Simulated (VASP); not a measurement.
# Vibrational modes of GaP

GaP, hexagonal, space group P6₃mc (No. 186). Drawn are two of the zone-centre modes. The arrows give direction and relative size of each atom's displacement. Modes computed with r²SCAN+rVV10 in VASP, at the computed lattice constants.

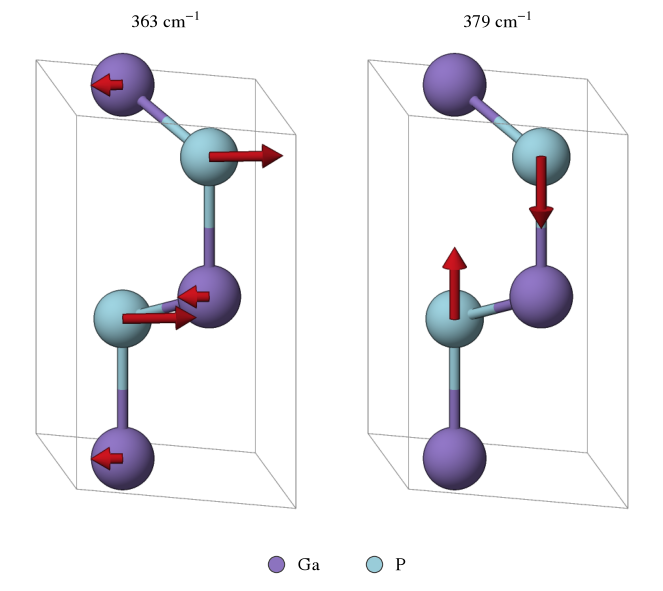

The mode at 363 cm⁻¹: P has 70 % of the kinetic energy. The mode at 379 cm⁻¹: P has 98 % of the kinetic energy.

Cost of the run (VASP, finite displacements, r2SCAN+rVV10, GaP, 4 atoms, k-mesh 10×10×6, cutoff 450 eV): 12 min of wall time on 8 MPI ranks of Intel Xeon 6975P-C (Granite Rapids), shared host.
